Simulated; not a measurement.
## Al2O3: band edges, effective masses and transport

Aim: where do the bands of Al2O3 have their extrema, how heavy are electrons and holes, and what Seebeck coefficient follows?

Calculated with an electronic-structure code; DFT PBEsol, scalar-relativistic, plane waves, PAW; PAW set soft_1.

## Step 1: Set-up

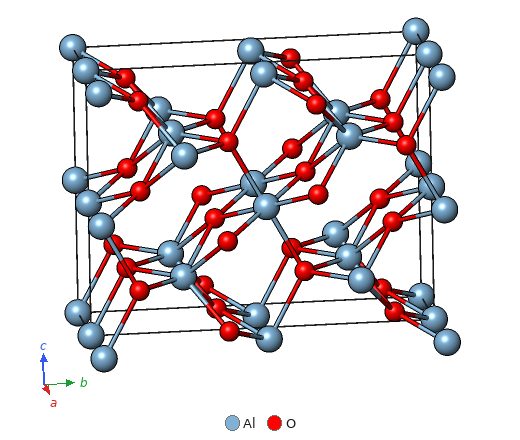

The cell as given, slightly off an axis (aluminium light blue, oxygen red). 2×1×1 cells are drawn. This picture shows the conventional cell, with its axes. Some periodic images of atoms are drawn too.

## Step 2: A first look on a coarse mesh

A cheap first run: it tells metal from semiconductor and sets the mesh and the occupations of what follows.

Contents of input.yaml:

```yaml
crystal:
  lattice:
    - [1.336959, -4.477065, 0.0]
    - [1.336959, 4.477065, 0.0]
    - [0.0, 0.0, 7.045032]
  atoms:
    - { symbol: Al, position: [0.0, 0.0, 0.5] }
    - { symbol: Al, position: [0.246019, 0.753981, 0.75] }
    - { symbol: Al, position: [0.753981, 0.246019, 0.25] }
    - { symbol: Al, position: [0.0, 0.0, 0.0] }
    - { symbol: O, position: [0.6332, 0.3668, 0.919938] }
    - { symbol: O, position: [0.892661, 0.107339, 0.75] }
    - { symbol: O, position: [0.3668, 0.6332, 0.080062] }
    - { symbol: O, position: [0.3668, 0.6332, 0.419938] }
    - { symbol: O, position: [0.107339, 0.892661, 0.25] }
    - { symbol: O, position: [0.6332, 0.3668, 0.580062] }
kpoints:
  mp_grid: { grid: [8, 8, 4] }
hamiltonian:
  xc: pbesol
  pseudopotentials: { kind: paw, paw: { folder: soft_1 }, xc_functional: pbe }
scf:
  occupations: { method: gaussian, width: 0.1 }
output:
  forces: true
  stress: true
  eigenvalues: true
basis:
  ecutwfc: 600.0
```

On the command line:

```console
$ dft run input.yaml --threads 4 --pin off --max-ram 16384MiB --backend cpu --events-out ev --progress --plain --runs-dir out
```

Numbers of over 12 decimals in the logs are rounded to 6 here.

Output:

```text
Engine: dft, aarch64-unknown-linux-gnu
Pseudopotentials: kind: paw
Pseudopotential: Al, paw, valence charge 3, recommended cutoff 420 eV (normal), soft_1/Al.paw
Pseudopotential: O, paw, valence charge 6, recommended cutoff 420 eV (normal), soft_1/O.paw
Functional definition: PBEsol
  exchange = pbesol_x
  correlation = pbesol_c
Crystal: 10 atoms, lattice volume = 84.338 Å³
Basis set: ecut = 600 eV, 2809 PW (Γ), exchange–correlation on 80×80×120 points (8 copies of the dense FFT grid, shifted against one another)
Bands: 34, of which v1, the nominal top of the filled ones, is band 24 counted from 1 (23 counted from 0)
Symmetry: 8 space group operations
Space group: Cmcm (ITA 63), of the structure as read, at distance tolerance 4.4e-5 Å
k-points: 63 of 256
Non-local potential: Al, projectors of the file, l = 0: 2, l = 1: 2, l = 2: 1
Non-local potential: O, projectors of the file, l = 0: 2, l = 1: 2, l = 2: 1
PAW form: soft (Blöchl's): semilocal exchange-correlation on the pseudo side does not see the compensation charge
PAW frozen core: Al, regenerated for the run's functional, and the local potential with it (the file was generated under x = pbe(κ = 0.804, μ = 0.219515), c = pbe(β = 0.066725))
PAW frozen core: O, regenerated for the run's functional, and the local potential with it (the file was generated under x = pbe(κ = 0.804, μ = 0.219515), c = pbe(β = 0.066725))
PAW one-centre angular grid: Al, 110 points (default); XC on 64 Gauss nodes
PAW one-centre angular grid: O, 110 points (default); XC on 64 Gauss nodes
Initial density: superposition of atomic densities (chi_scale 0.1, normalization cell, long waves kept (reshape's long-wave potential 0.00 eV rms))
Initial wavefunctions: pseudopotential atomic-orbital guess
Functional: x = pbesol(κ = 0.804, μ = 0.123457), c = pbesol(β = 0.046)
SCF iter   1: F=—  HF=-5479.406118 eV  |F-HF|=—  |Δ(HF+E_count)|=         —  Δρ=1.15e-1  dr2=1.10e1  ethr=3.10e-3  ⟨swp⟩=7.5  Hψ=10645  notcnv=0  defer=20
preconditioner: auto → Resta (q_TF=auto, 2.484 Å⁻¹)  ε∞=3.5  [insulator: Δε(μ)=5.350 eV  Ē_g=17.550 eV  σ=0.100 eV  W_gap=1.00  n_scr=18 (ndim 8)  ℏωp=28.0 eV  f_vac=0.000  D(μ)=0.00/eV (n_scr^D=0)  ε∞_Penn≈3.5]
SCF iter   2: F=—  HF=-5476.467596 eV  |F-HF|=—  |Δ(HF+E_count)|=    2.94e0  Δρ=4.13e-2  dr2=7.82e-1  ethr=3.10e-3  ⟨swp⟩=3.0  Hψ=4906  notcnv=0  defer=219
SCF iter   3: F=—  HF=-5476.279031 eV  |F-HF|=—  |Δ(HF+E_count)|=   1.89e-1  Δρ=2.05e-2  dr2=2.19e-1  ethr=1.63e-3  ⟨swp⟩=2.0  Hψ=2288  notcnv=0  defer=219
SCF iter   4: F=—  HF=-5476.223615 eV  |F-HF|=—  |Δ(HF+E_count)|=   5.54e-2  Δρ=1.52e-3  dr2=9.60e-4  ethr=4.56e-4  ⟨swp⟩=3.0  Hψ=3314  notcnv=0  defer=219
SCF iter   5: F=—  HF=-5476.223629 eV  |F-HF|=—  |Δ(HF+E_count)|=   1.34e-5  Δρ=4.83e-4  dr2=1.38e-4  ethr=2.00e-6  ⟨swp⟩=2.0  Hψ=3239  notcnv=0  defer=156
automatic band count: iteration 5 solves 33 bands in place of 34: the levels show a gap, and the empty bands left out lie too high to hold charge; the band table lists the bands solved (type scf.n_extra_bands for more)
SCF iter   6: F=—  HF=-5476.223597 eV  |F-HF|=—  |Δ(HF+E_count)|=   3.19e-5  Δρ=1.69e-4  dr2=1.66e-5  ethr=2.87e-7  ⟨swp⟩=2.2  Hψ=3165  notcnv=0  defer=156
SCF iter   7: F=—  HF=-5476.223625 eV  |F-HF|=—  |Δ(HF+E_count)|=   2.86e-5  Δρ=3.34e-5  dr2=6.22e-7  ethr=3.47e-8  ⟨swp⟩=2.4  Hψ=3186  notcnv=0  defer=156
SCF iter   8: F=-5476.223625 eV  HF=-5476.223625 eV  |F-HF|=2.92e-9  |Δ(HF+E_count)|=   6.36e-8  Δρ=6.10e-6  dr2=2.29e-8  ethr=2.08e-10  ⟨swp⟩=11.7  Hψ=10245  notcnv=0
SCF 1 converged in 8 iterations: F = -5476.223625 eV  dr2 = 2.29e-8
  greatest PAW one-centre occupation: 0.857 electrons in one spin orbital (limit 2), on the O atom at site 8 (counted from 0), in its partial waves of l = 0
SCF converged after 8 iterations
Free energy (F): -5476.223625 eV
Harris-Foulkes:  -5476.223625 eV  (|F-HF|=2.92e-9)
Internal energy: -5476.223625 eV  (E = F + TS)
E sigma→0 (E₀):  -5476.223625 eV
Fermi energy:    10.981974 eV
--- Per-component energies (eV) ---
  E_band       = 80.447769
  E_kinetic    = 1131.026104
  E_local      = -1882.486207  (includes V_loc(G=0)·N_el)
  E_nonlocal   = 351.687500
  E_hartree    = 715.830858
  E_xc         = -583.751442
  E_vxc        = -675.373214  (∫ρ·V_xc dr)
  E_paw        = -2770.469657  (= ΣΔE_a)
  E_vpaw       = -276.068156  (= ΣTr[D̂ρ^β])
  E_aug_tail   = 0.001182  (compensation charges beyond the density's cutoff)
  E_ewald      = -2438.350247
  E_core_change = 0.288284  (= ΣΔE_core)
  E_smearing   = -0.000000  (= −TS)
  E_closure    = -0.000000  (closes the sum)
  Σ components = -5476.223625   (vs F -5476.223625, Δ=0.00e0)
--- Forces (eV/Å), atoms counted from 1 ---
  atom   1  Al    -0.00000000     0.00000000     0.00000000
  atom   2  Al     0.00000000     0.06815185     0.00000000
  atom   3  Al     0.00000000    -0.06815185    -0.00000000
  atom   4  Al     0.00000000     0.00000000     0.00000000
  atom   5  O      0.00000000    -0.11469252     0.27530267
  atom   6  O      0.00000000     0.12625892     0.00000000
  atom   7  O      0.00000000     0.11469252    -0.27530267
  atom   8  O      0.00000000     0.11469252     0.27530267
  atom   9  O      0.00000000    -0.12625892    -0.00000000
  atom  10  O      0.00000000    -0.11469252    -0.27530267
  max |Σ_I F_I| component: 2.78e-17 eV/Å
--- Stress (GPa, compression-positive) ---
       -5.507322      -0.000000       0.000000
       -0.000000      -6.114224      -0.000000
        0.000000      -0.000000      -4.310293
  P = ⅓ Tr σ = -5.3106 GPa (-53.106 kbar)
--- Band table (eV; the first three rows and the last of 63) ---
  k-point 0: bands = [... 20 lower, 7.5091, 7.8570, 8.0388, 8.8852, 13.0788, 15.3328, 17.1794, 17.2867, ... 5 higher]
  k-point 1: bands = [... 20 lower, 7.4924, 7.5509, 8.0126, 8.4341, 13.5483, 15.1741, 16.9751, 17.8894, ... 5 higher]
  k-point 2: bands = [... 20 lower, 7.5738, 7.5738, 7.9822, 7.9822, 14.4638, 14.4638, 17.4348, 17.4348, ... 5 higher]
  k-point 62: bands = [... 20 lower, 7.6162, 7.6162, 7.8050, 7.8050, 15.5431, 15.5431, 16.3827, 16.3827, ... 5 higher]
```

The job ended after 5.2 s (4 threads of Arm Neoverse V1, shared host; peak memory 0.6 GiB; 17 s of CPU time).

Numbers from this step:

| Property | Result |
| --- | --- |
| free energy | -5476.2236 eV |
| pressure | -5.311 GPa |
| energy per atom | -547.6224 eV |
| volume per atom | 8.434 Å³/atom |
| VBM k | 0, 0, 0 |
| CBM k | 0, 0, 0 |
| gap on the ground-state mesh | 4.194 eV |
| direct gap on the ground-state mesh | 4.194 eV |

Force by atom:

| atom | x (eV/Å) | y (eV/Å) | z (eV/Å) | size |
| --- | --- | --- | --- | --- |
| Al1 | 0.000 | 0.000 | 0.000 | 0.000 |
| Al2 | 0.000 | 0.068 | 0.000 | 0.068 |
| Al3 | 0.000 | -0.068 | 0.000 | 0.068 |
| Al4 | 0.000 | 0.000 | 0.000 | 0.000 |
| O5 | 0.000 | -0.115 | 0.275 | 0.298 |
| O6 | 0.000 | 0.126 | 0.000 | 0.126 |
| O7 | 0.000 | 0.115 | -0.275 | 0.298 |
| O8 | 0.000 | 0.115 | 0.275 | 0.298 |
| O9 | 0.000 | -0.126 | 0.000 | 0.126 |
| O10 | 0.000 | -0.115 | -0.275 | 0.298 |

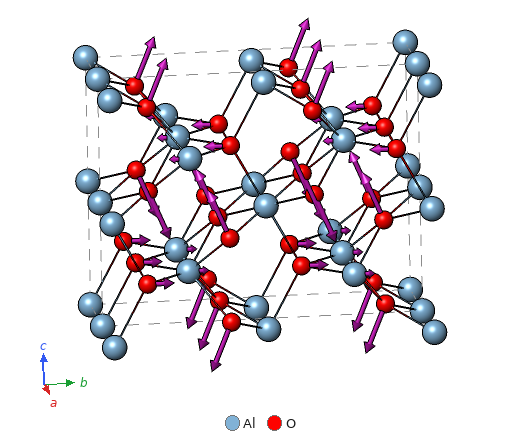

Force as arrows, the longest 0.298 eV/Å. 2×1×1 conventional cells are drawn. Some periodic images of atoms are drawn too.

The cell starts stretched (-5.3 GPa), and the mesh shows a gap of 4.19 eV.

[end of part 1 of 4]

[Launcher and loader lines and one remark on files are left out of these logs.]

[Logs are printed without paths, hosts, clocks, repeated set-up lines and the standing remarks that a program may print on its own settings, such as how far it seeks lower states.]

[Hosts, paths, dates, database ids (printed as entryN), source tags and the programs' standing remarks are cut or masked in the printed files.]
